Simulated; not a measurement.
# O_i (6-fold void) in Li3VO4 (Pmn2_1), charge +1, part 2 of 2

One charge state (+1) of a self-interstitial in Li3VO4 (Pmn2_1), run in a cell of 64 host atoms with 1 O put in.

Plane-wave PAW DFT, PBEsol; relaxation and single points of a defect supercell at fixed charge in a uniform background.

So far: Starting point; Relaxing the atoms, PBEsol.

## (2) Relaxing the atoms, PBEsol (continued)

Level of this step: plane-wave PAW DFT, PBEsol; relaxation of all atoms of a defect supercell at fixed charge in a uniform background.

Step by step:

| step | energy less that of the first step (eV) | largest force component (eV/Å) |
| --- | --- | --- |
| 1 | 0.0000 | 4.1469 |
| 2 | -1.0385 | 1.9161 |
| 3 | -1.8168 | 1.5830 |
| 4 | -2.6355 | 1.4947 |
| 5 | -2.6165 | 4.7465 |
| 6 | -2.9368 | 0.8370 |
| 7 | -3.1004 | 0.8868 |
| 8 | -3.3337 | 1.3557 |
| 9 | -3.5956 | 0.5865 |
| 10 | -3.7269 | 0.5220 |
| 11 | -3.8027 | 0.6377 |
| 12 | -3.7867 | 0.3671 |
| 13 | -3.8474 | 0.0803 |
| 14 | -3.8494 | 0.2511 |
| 15 | -3.8562 | 0.0840 |
| 16 | -3.8616 | 0.1343 |
| 17 | -3.8659 | 0.2141 |
| 18 | -3.8675 | 0.1014 |
| 19 | -3.8722 | 0.0429 |
| 20 | -3.8731 | 0.0174 |

Relaxation steps 5, 12 were tried and not accepted.

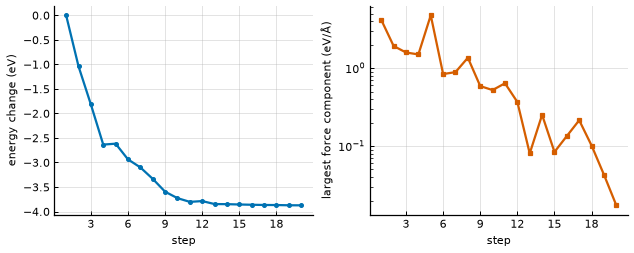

Energy and largest force along the relaxation.

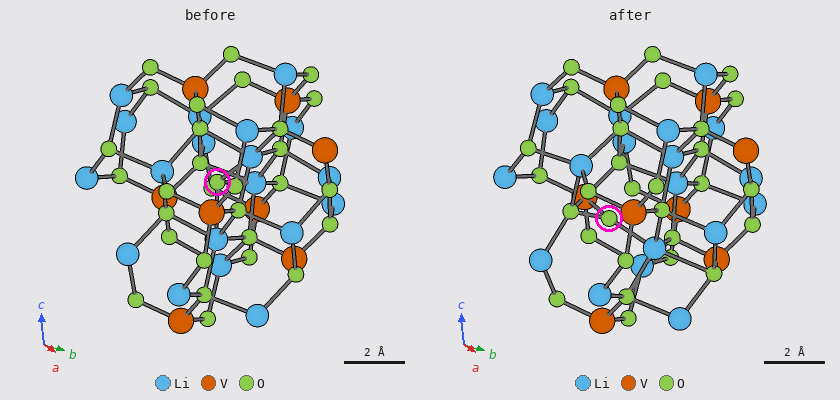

Before and after: the atoms that start within 5 Å of the centre. O65, which moves most, is ringed if it is among them.

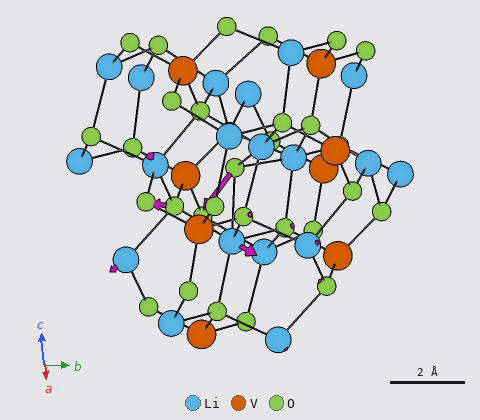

Displacements in the relaxation from the typed sites near the centre, scaled, the mean shift taken out; the longest in the cell stands for 1.54 Å.

The atoms that moved most (Å, from the sites as typed, ahead of the random displacement, the mean shift of all atoms taken out):

| atom | dx | dy | dz | length |
| --- | --- | --- | --- | --- |
| O65 | -1.142 | -0.980 | -0.346 | 1.544 |
| Li9 | -0.047 | 0.060 | 0.680 | 0.684 |
| O42 | -0.288 | 0.081 | -0.488 | 0.572 |
| Li18 | -0.272 | -0.100 | -0.132 | 0.318 |
| Li14 | -0.011 | 0.269 | -0.110 | 0.291 |
| O37 | 0.102 | -0.042 | 0.059 | 0.125 |
| Li15 | 0.041 | 0.071 | 0.088 | 0.120 |
| O51 | 0.032 | 0.077 | 0.085 | 0.119 |

The largest force component ends at 0.0174 eV/Å, within the tolerance of 0.02 eV/Å. The energy fell by 3.87 eV, counted from the randomly displaced start.

Neighbours of O65 at the end:

| atom | distance (Å) |
| --- | --- |
| O42 | 1.349 |
| V25 | 1.963 |
| Li9 | 1.978 |
| O37 | 2.493 |
| Li14 | 2.586 |
| O33 | 2.709 |
| O51 | 2.786 |
| Li18 | 2.802 |
| O59 | 2.807 |

Among the atoms that came to bonding distance: O42–O65 1.35 Å (from 2.02).

## (3) Single point

Defect states can disperse in a cell of this size, so the energy is taken again at a 2×2×2 shifted mesh, on the relaxed structure. This run also reports how far each state near the gap is spread, and the spin density at the nuclei.

The sampling is now a 2×2×2 shifted mesh.

The input, qp1_M1.point/input.yaml:

```yaml
crystal:
  checkpoint: "../qp1_M1.relax.run"
  host: checkpoint
total_charge: 1
basis:
  ecutwfc: 420
  xc_grid: 2
hamiltonian:
  xc: pbesol
kpoints:
  mp_grid: { grid: [2, 2, 2], shift: [0.5, 0.5, 0.5] }
magnetization:
  spin_polarized: true
  initial_magnetization: 1
  spin_locking: { lock_magnetization: hard }
scf:
  occupations: { method: fermi_dirac, width: 0.01 }
  max_iter: 60
output:
  forces: true
  eigenvalues: true
  charged_corrections:
    epsilon: [3.25, 3.13, 3.33]
    static_epsilon: [6.65, 6.29, 7.7]
    defect_position: [0.414178, 0.165194, 0.248984]
  eigenstates: { localisation: true }
  populations: true
  efg: {}
checkpoint:
  read: "../qp1_M1.relax.run"
  write: "../qp1_M1.point.run"
  compress: false
  write_wavefunctions: false
  write_every: 100000
```

Launch:

```bash
> dft run input.yaml --threads 4 --pin off --max-ram 7536MiB --backend cpu --events-out ev --progress --plain --runs-dir out
```

Numbers of over 12 decimals in the logs are rounded to 6 here.

Output:

```text
[...]
crystal.checkpoint: the structure is that of <dir>, a `relax` run, at its step 20: its result, under pbesol at a charge of 1 e; 65 atoms read, 0 with a starting moment; crystal.structure_sha256 for this input is
[...]
Crystal: 65 atoms, lattice volume = 670.475 Å³
Basis set: ecut = 420 eV, 13091 PW (Γ), exchange–correlation on 144×144×144 points (8 copies of the dense FFT grid, shifted against one another)
Bands: 252, of which v1, the nominal top of the filled ones, is band 187 counted from 1 (186 counted from 0)
Symmetry: 1 space group operations
[...]
k-points: 4 of 8 (time reversal used)
[...]
Stability of the state it starts from, as read at its close in the collinear treatment: not read negative (Ritz values of 1 − χ₀K, real part plus size of imaginary part, from 0.97 to 1.0, by its mixing steps under no symmetry); [...]
Starting moments: Σ|m| = 1 μB on 65 of 65 sites; this step starts from the density that it was given
[...]
iter 1 solved again at ethr=2.95e-7 eV; its pass at ethr=3.10e-3 eV (dr2=1.10e-3 eV) is discarded
[...]
SCF iter   9: F=-46534.323787 eV  HF=-46534.323787 eV  |F-HF|=9.60e-10  |Δ(HF+E_count)|=   1.21e-8  Δρ=6.76e-7 (↑6.76e-7 ↓5.87e-7)  dr2=7.12e-9  dr2_m=4.36e-10  M=1.000 μB ∫|m|=1.129 μB  ethr=2.68e-11  ⟨swp⟩=3.0  Hψ=4643  notcnv=0
SCF 1 converged in 9 iterations: F = -46534.323787 eV  dr2 = 7.12e-9
[...]
SCF converged after 9 iterations
[...]
Magnetization: 1.0000 μB (187.0000 up, 186.0000 down)
Absolute magnetization: 1.1308 μB (∫|ρ↑−ρ↓|, with the PAW one-centre terms)
[...]
Per-site moments (μB) at R_I (Å): [(1.5143203118786602e-5, 0.788807), (1.2989600820481627e-5, 0.798207), (6.185225755150817e-5, 0.791181), [... 62 left out ...]
Free energy (F): -46534.323787 eV
[...]
Internal energy: -46534.323787 eV  (E = F + TS)
E sigma→0 (E₀):  -46534.323787 eV
Fermi energy:    3.547186 (↑ 4.898220, ↓ 3.547181) eV
[...]
--- Forces (eV/Å), atoms counted from 1 ---
  atom   1  Li     0.00738628     0.00646915     0.00093172
  atom   2  Li     0.00114982     0.00160250    -0.00067757
  [... 2 atoms left out ...]
  atom   5  Li    -0.00497417     0.00135140     0.00639098
  [... 3 atoms left out ...]
  atom   9  Li    -0.00014121     0.00313069     0.00410777
  [... 13 atoms left out ...]
  atom  23  Li    -0.00049928     0.00055058     0.00268300
  [... 1 atom left out ...]
  atom  25  V     -0.00293776     0.00984137    -0.02788395
  [... 7 atoms left out ...]
  atom  33  O      0.00408449    -0.00019883     0.00067170
  [... 3 atoms left out ...]
  atom  37  O     -0.00465958     0.00628822     0.00488033
  [... 9 atoms left out ...]
  atom  47  O      0.00339259     0.00194527    -0.00327216
  [... 9 atoms left out ...]
  atom  57  O      0.00244831    -0.01003644     0.00375453
  [... 7 atoms left out ...]
  atom  65  O      0.00138363    -0.01073029     0.01412783
  max |Σ_I F_I| component: 3.74e-5 eV/Å
--- PAW observables at the nuclei: V_zz in 10²¹ V/m², potentials from the cell's mean, atoms counted from 1 ---
  atom   1  Li V_zz =    +0.049628   η = 0.4665   by run symmetry: allowed
            electrostatic potential = -167.949230 V   contact ρ = 93.064632 e/Å³   contact ρ_s (e/Å³): all electrons +0.000082, valence +0.000086
  [... 6 lines on atoms farther from the defect left out ...]
  atom   5  Li V_zz =    +0.085576   η = 0.8018   by run symmetry: allowed
[...]
atom   9  Li V_zz =    +0.142068   η = 0.9425   by run symmetry: allowed
[...]
atom  23  Li V_zz =    -0.059359   η = 0.4739   by run symmetry: allowed
[...]
atom  25  V  V_zz =    +7.516839   η = 0.8642   by run symmetry: allowed
[...]
atom  33  O  V_zz =    -1.938830   η = 0.2251   by run symmetry: allowed
[...]
atom  37  O  V_zz =    +1.362160   η = 0.5204   by run symmetry: allowed
[...]
atom  47  O  V_zz =    +1.384536   η = 0.3892   by run symmetry: allowed
[...]
atom  57  O  V_zz =    +1.628924   η = 0.3321   by run symmetry: allowed
[...]
atom  65  O  V_zz =   +20.768741   η = 0.6903   by run symmetry: allowed
[...]
F Makov-Payne    = n/a  (the rows are of the electrons' constant alone; dft place-levels tells what screens the charge)
[...]
--- Band table (eV; the first three rows and the last of 8) ---
[...]
[... further k-points left out ...]
--- Löwdin populations: 65 sites ---
  site symbol       q [e]    m [muB]
     0     Li      2.2583    -0.0001
     1     Li      2.2585    -0.0001
  [... 2 atoms left out ...]
     4     Li      2.2565    -0.0002
  [... 3 atoms left out ...]
     8     Li      2.2585    -0.0016
  [... 13 atoms left out ...]
    22     Li      2.2584    -0.0002
  [... 1 atom left out ...]
    24      V     11.6671    -0.0268
  [... 7 atoms left out ...]
    32      O      6.7208     0.0129
  [... 3 atoms left out ...]
    36      O      6.7800     0.0098
  [... 9 atoms left out ...]
    46      O      6.8055     0.0000
  [... 9 atoms left out ...]
    56      O      6.8261     0.0013
  [... 7 atoms left out ...]
    64      O      6.1637     0.4747
  spilling = 0.005922 (of n_electrons = 373.000000)
```

Elapsed: 99 s, on 4 threads of Arm Neoverse V2, shared host; peak memory 3.7 GiB.

The column dr2 measures how far the density is from self-consistency, as an energy; F and HF (Harris–Foulkes) agree once it is small.

Under PBEsol at a 2×2×2 shifted mesh the largest force component on this structure is 0.05 eV/Å.

From eigenstates.tsv, first k-point; energies on the run's zero. The participation number counts the atoms that a state is spread over, of 65; bands count from 0.

| spin | band | energy (eV) | occupation | participation | largest share on | share |
| --- | --- | --- | --- | --- | --- | --- |
| down | 180 | 3.097 | 1.00 | 29.0 | O60 | 0.07 |
| down | 181 | 3.109 | 1.00 | 25.0 | O46 | 0.08 |
| down | 182 | 3.121 | 1.00 | 28.9 | O43 | 0.07 |
| down | 183 | 3.150 | 1.00 | 20.0 | O44 | 0.13 |
| down | 184 | 3.162 | 1.00 | 24.2 | O35 | 0.08 |
| down | 185 | 3.292 | 1.00 | 13.0 | O51 | 0.15 |
| down | 186 | 3.819 | 0.00 | 3.6 | O65 | 0.42 |
| down | 187 | 6.598 | 0.00 | 2.1 | V25 | 0.67 |
| down | 188 | 7.088 | 0.00 | 2.3 | V25 | 0.64 |
| down | 189 | 7.198 | 0.00 | 2.5 | V25 | 0.62 |
| down | 190 | 7.378 | 0.00 | 7.2 | V28 | 0.33 |
| up | 181 | 3.085 | 1.00 | 29.4 | O34 | 0.08 |
| up | 182 | 3.106 | 1.00 | 22.5 | O60 | 0.09 |
| up | 183 | 3.139 | 1.00 | 26.4 | O44 | 0.07 |
| up | 184 | 3.148 | 1.00 | 18.7 | O44 | 0.12 |
| up | 185 | 3.178 | 1.00 | 30.8 | O53 | 0.06 |
| up | 186 | 3.218 | 1.00 | 15.4 | O51 | 0.17 |
| up | 187 | 6.579 | 0.00 | 2.1 | V25 | 0.67 |
| up | 188 | 7.074 | 0.00 | 2.3 | V25 | 0.65 |
| up | 189 | 7.179 | 0.00 | 2.4 | V25 | 0.63 |
| up | 190 | 7.375 | 0.00 | 7.2 | V28 | 0.33 |
| up | 191 | 7.398 | 0.00 | 9.4 | V28 | 0.23 |

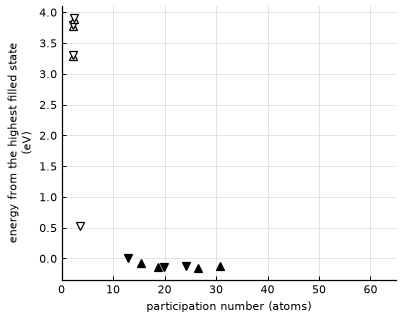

States next to the filling edge at the first k-point: energy against spread. Filled marks are occupied, open marks empty; triangles up and down are the spins.

Under PBEsol at the first k-point of a 2×2×2 shifted mesh, the highest filled state is spin down, spread over 13 of 65 atoms, and the lowest empty one, 0.53 eV above it, is spin down, spread over 4 of 65 atoms.

Valence electrons by atom (Löwdin), nearest atoms first, with the excess over far atoms of the same element, which can also hold differences between inequivalent host sites (the log counts sites from 0):

| atom | distance from the centre (Å) | electrons | excess |
| --- | --- | --- | --- |
| O65 | 1.54 | 6.164 | -0.645 |
| Li23 | 2.05 | 2.258 | 0.000 |
| Li5 | 2.07 | 2.256 | -0.002 |
| O33 | 2.09 | 6.721 | -0.088 |
| O57 | 2.29 | 6.826 | 0.018 |
| Li9 | 2.41 | 2.259 | 0.000 |
| O47 | 2.45 | 6.805 | -0.003 |
| O37 | 2.45 | 6.780 | -0.028 |

The largest moments in the atoms' spheres: O65 0.30, O42 0.23, O53 0.03, O50 0.03, O51 0.02, O56 0.02 μB.

Contact couplings A = (2/3) μ0 ge μB gN μN ρs / (2S h), for each element's most abundant magnetic isotope:

| atom | isotope | distance from the centre (Å) | contact spin density (e/Å³) | A (MHz) |
| --- | --- | --- | --- | --- |
| O65 | 17O | 1.54 | 0.173 | -15.5 |
| V25 | 51V | 2.45 | -0.0885 | -15.4 |
| O42 | 17O | 2.48 | 0.137 | -12.3 |
| O50 | 17O | 4.09 | 0.0486 | -4.4 |
| V30 | 51V | 4.87 | 0.0173 | 3.0 |
| O53 | 17O | 3.99 | 0.0218 | -2.0 |
| O51 | 17O | 2.48 | 0.0206 | -1.8 |
| O56 | 17O | 4.85 | 0.0196 | -1.8 |
| V29 | 51V | 4.83 | -0.0100 | -1.7 |
| Li14 | 7Li | 2.59 | -0.00518 | -1.3 |

From the caveats of place-levels on the PBEsol run of this state at a 2×2×2 shifted mesh, each cut to its opening words:

- charge +1 (1 μB): its displacements don't fall off away from the defect: farther atoms stand 0.041 Å off the host's places

## (4) Results

```yaml
charge: +1
total_moment: 1.00 μB, locked in the input
energy_gained_in_the_first_finished_relaxation_of_this_state_as_set_up: 3.87 eV, from the start as set up
largest_displacement_from_the_places_given_at_the_start: 1.54 Å
neighbours_of_o65: O 1.35, V 1.96, Li 1.98, O 2.49, Li 2.59, O 2.71 Å
correction_by_place_levels_image_charge_and_alignment_pbesol: 0.45 eV
highest_filled_state_at_the_first_k_point: spin down, spread over 13 of 65 atoms
lowest_empty_state_at_the_first_k_point: 0.53 eV above it, spin down, spread over 4 of 65 atoms
largest_moment_in_an_atom_s_sphere: 0.30 μB on O65
largest_contact_hyperfine_coupling: -15.5 MHz (17O, O65)
```

**Reading.** At charge +1 the cell relaxes by 3.87 eV from its start (a figure that depends in part on that start) in its first finished relaxation; after the last one (PBEsol) atoms stand up to 1.54 Å from the places given at the start; at the first k-point the highest filled state is spread over 13 of 65 atoms and the lowest empty one lies 0.53 eV above it. place-levels (PBEsol) holds charge +1 at 1 μB, and puts (+1/0) at 0.42 eV above the valence top, with a gap of 4.05 eV. The energy fell by 3.873 eV from the randomly displaced start; against the sites as typed, O65 ends farthest off, by 1.54 Å, once the mean shift is taken out. O65 ends 1.54 Å from where it was put, so the defect's name tells the start alone. Against a neutral run at the same places, place-levels reads the difference in charge as narrow (0.89 Å where it is widest against the cell, wide from 1.26 Å); the carrier so read can be that of either run. Keep in mind: PBEsol makes the gap too small and tends to spread out bound carriers.

[Logs are printed without paths, hosts, clocks, repeated set-up lines and the standing remarks that a program may print on its own settings, such as how far it seeks lower states.]

[Hosts, paths, dates, database ids (printed as entryN), source tags and the programs' standing remarks are cut or masked in the printed files.]

[A defect's name tells the site on which it was built; relaxed atoms can leave that site.]

[For some hosts the program warned that the k-mesh of the response run may be too coarse for force constants and the static dielectric constant; such warnings are not shown here.]
